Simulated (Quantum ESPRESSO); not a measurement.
# The Ni K edge of NiPt, by direction of the field

NiPt in the tetragonal space group P4/mmm, a = 2.710 Å and c = 3.578 Å. The nearest neighbours of the Ni atom in question are eight Pt at 2.62 Å and four Ni at 2.71 Å. The Ni K edge was computed with LDA in Quantum ESPRESSO's XSpectra, from dipole transitions into the empty bands. One of the 16 atoms of the repeated cell carries a core hole, and the excited electron sits in the lowest empty state. Each line is drawn as a Lorentzian of 0.72 eV half width that widens to 1.75 eV at 25 eV.

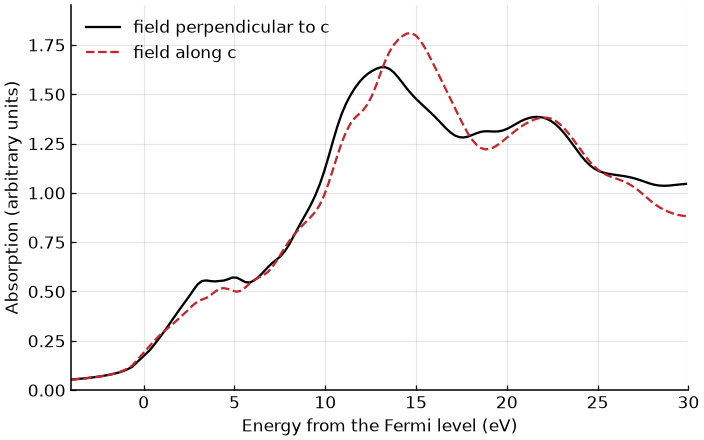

The highest maximum belongs to the field along c, at 14.7 eV; the curve for the field perpendicular to c peaks at 13.2 eV with 90 % of that height. The 1s level is round, so the dependence on direction comes from the empty p states alone. Quadrupole transitions into the 3d states, which add to the pre-edge, are left out. With holes 6.5 Å apart the shape may not be converged with the size of the cell. The run starts from one simple magnetic order, which needn't be the measured one. The structure is taken as given: this run doesn't tell whether it is the form that the compound takes at room conditions.

Wall times of the underlying runs (NiPt, cutoff 47 Ry), all on 4 MPI ranks of Arm Neoverse V2, shared host:

| program | run | level | atoms | k-mesh | core hole | wall time |
| --- | --- | --- | --- | --- | --- | --- |
| Quantum ESPRESSO's pw.x | SCF | LDA, spin-polarised | 2 | 10×10×8 | – | 16 s |
| Quantum ESPRESSO's pw.x | SCF | LDA, spin-polarised | 16 | 5×5×5 | XCH | 7.5 min |
| Quantum ESPRESSO's xspectra.x | absorption spectrum | LDA | 16 | 5×5×5 | XCH | 8.2 min |

Each time is that of one step. Some steps read the files of earlier runs, which need not all be listed here.

[This study's Quantum ESPRESSO runs used version 7.5.]
